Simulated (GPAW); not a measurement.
# SiC (F-43m): refractive index against wavelength

The refractive index of SiC (F-43m) below the direct gap (4.54 eV on the mesh) is read from one computed spectrum, n = √(Re ε).

It takes space group F-43m (No. 216, cubic). The conventional cell has a = 4.358 Å, b = 4.358 Å, c = 4.358 Å, α = 90.00°, β = 90.00°, γ = 90.00°. Si on site a has 4 C at 1.89 Å as nearest neighbours. Around C on site c lie 4 Si at 1.89 Å.

Method: GPAW 26.7.0, PBE, RPA, k-mesh 14×14×14, local fields up to 50 eV, Lorentzian half width 0.12 eV.

Launch of the response step: `OMP_NUM_THREADS=1 python df.py`. The run took 27 s, its band step included, on 1 thread of Arm Neoverse V2, on a shared host.

```
wavelength (nm)  photon energy E (eV)       n
           1064                 1.165  2.6212
            850                 1.459  2.6381
            700                 1.771  2.6610
            633                 1.959  2.6775
            532                 2.331  2.7171
            450                 2.755       ?
            405                 3.061  2.8288
```

In the single-oscillator model n² − 1 = E₀E_d/(E₀² − E²), so 1/(n² − 1) = E₀/E_d − E²/(E₀E_d) is linear in E².

Working, on the rows shown:

| x = E² (eV²) | y = 1/(n² − 1) |
| --- | --- |
| 1.35784 | 0.170338 |
| 2.12762 | 0.167797 |
| 3.13716 | 0.164449 |
| 3.83641 | 0.162101 |
| 5.43137 | 0.156675 |
| 9.37179 | 0.142814 |

Means: x̄ = 4.2104, ȳ = 0.1607. Σ(x − x̄)(y − ȳ) = -0.1441, Σ(x − x̄)² = 41.9. Slope = -0.1441 / 41.9 = -0.003438; intercept = ȳ − slope · x̄ = 0.17517. Turned back into n, the line misses the rows shown by at most 0.0013.

Problem. Fill in the last column of the withheld row.

Solution. At x = 7.5912 the line gives y = 0.14907, that is 2.7764. The run gave 2.7755, so the interpolation is off by 0.00086, 0.4 % of the range in the table.

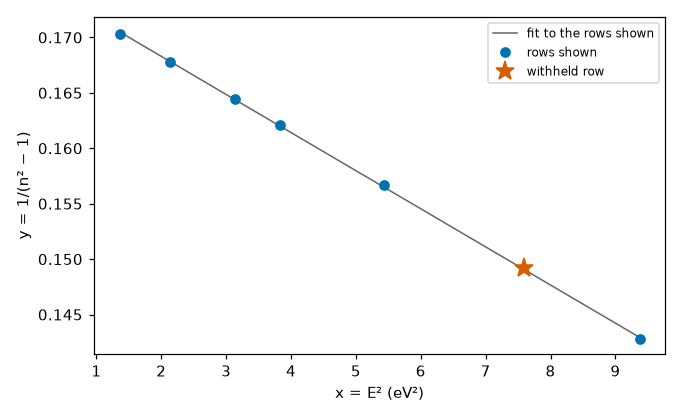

Refitted with all rows, the slope is -0.003432 and the intercept 0.17516. These give E₀ = √(intercept/−slope) = 7.14 eV and E_d = E₀/intercept = 40.8 eV; E₀ is 1.6 times the direct gap. The electronic limit at long wavelengths, without lattice vibrations, is n = √(1 + 1/intercept) = 2.590. Excitons are left out; PBE gaps are as a rule too small. The values come from a sum over the points of one k-mesh and carry its error, which grows as the direct gap shrinks. The local-field cutoff holds few shells of reciprocal vectors for this small cell, so ε∞ can read a few per cent high.

[Logs are printed without paths, hosts, clocks, repeated set-up lines and the standing remarks that a program may print on its own settings, such as how far it seeks lower states.]
